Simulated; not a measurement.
ScGePd

Input file:

```
crystal:
  lattice:
    - [6.7288776322, 0.0, 0.0]
    - [-3.3644388161, 5.8273789684, 0.0]
    - [0.0, 0.0, 3.9378605]
  atoms:
    - { symbol: Sc, position: [0.0, 0.57661535, 0.0] }
    - { symbol: Sc, position: [0.42338465, 0.42338465, 0.0] }
    - { symbol: Sc, position: [0.57661535, 0.0, 0.0] }
    - { symbol: Ge, position: [0.33333333, 0.66666667, 0.5] }
    - { symbol: Ge, position: [0.66666667, 0.33333333, 0.5] }
    - { symbol: Ge, position: [0.0, 0.0, 0.0] }
    - { symbol: Pd, position: [0.0, 0.24876972, 0.5] }
    - { symbol: Pd, position: [0.75123028, 0.75123028, 0.5] }
    - { symbol: Pd, position: [0.24876972, 0.0, 0.5] }
basis:
  ecutwfc: 500
kpoints:
  mp_grid: { grid: [6, 6, 10] }
hamiltonian:
  xc: r2scan
scf:
  occupations: { method: gaussian, width: 0.1 }
output:
  forces: true
  stress: true
  eigenvalues: true
  write_density: true
  write_potential: true
  elf: true
  volumetric_format: npy
relax:
  adjacent_minimum: "off"
  f_tol: 0.01
  max_steps: 40
```

Command:

```sh
dft run input.yaml --threads 2 --pin off --max-ram 5120MiB --backend cpu --events-out ev --progress --plain --runs-dir out
```

Below, planes, directions and counts refer to the conventional cell (a = 6.73 Å, b = 6.73 Å, c = 3.94 Å, α = 90.00°, β = 90.00°, γ = 120.00°).

Space group P-62m; a structure from a database of computed crystals, not necessarily the ambient phase; computed without spin polarisation.

Method: DFT r2SCAN, scalar-relativistic, plane waves, PAW.

> What will maps of the valence pseudo-density and electron localisation function show?

Sc–Ge (2.84 Å): ρ is about 0.21 e/Å³ halfway, with its minimum of 0.16 e/Å³ about 1.2 Å from Sc; the ELF peaks at about 0.50 in the valence shell of Ge, 1.2 Å from its nucleus, and is about 0.30 at the midpoint; no localised pair shows between them.
Sc–Pd (2.96 Å): ρ is about 0.2 e/Å³ halfway, with its minimum of 0.18 e/Å³ about 1.3 Å from Sc; the ELF is about 0.30 at the midpoint; no localised pair shows between them.

> Does the calculation give a band gap?

It is metallic or semimetallic at this level of theory: no gap opens.

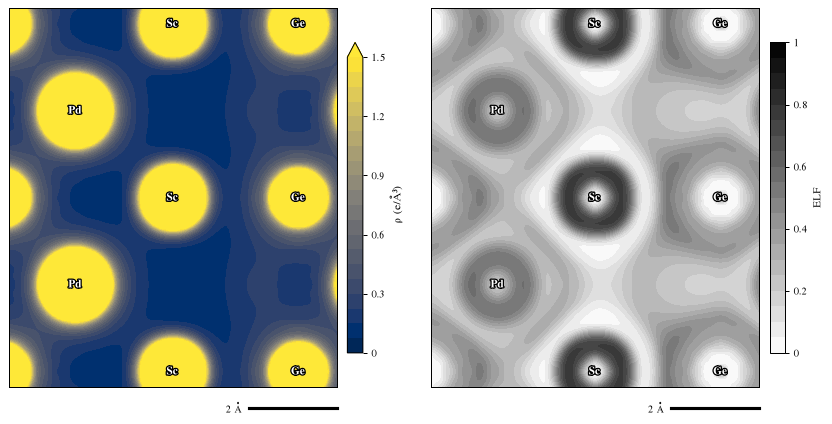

Computed valence pseudo-density and electron localisation function on the (100) plane of the conventional cell, in this order. 

The density is the valence pseudo-density of a PAW calculation; it isn't the true density close to the nuclei.

The r2SCAN relaxation behind this (9 atoms in its input) took 4.5 min on 2 threads of virtual AMD Turin (Zen 5), with a peak memory of 1.2 GiB. The host was shared, and the program was a development build.
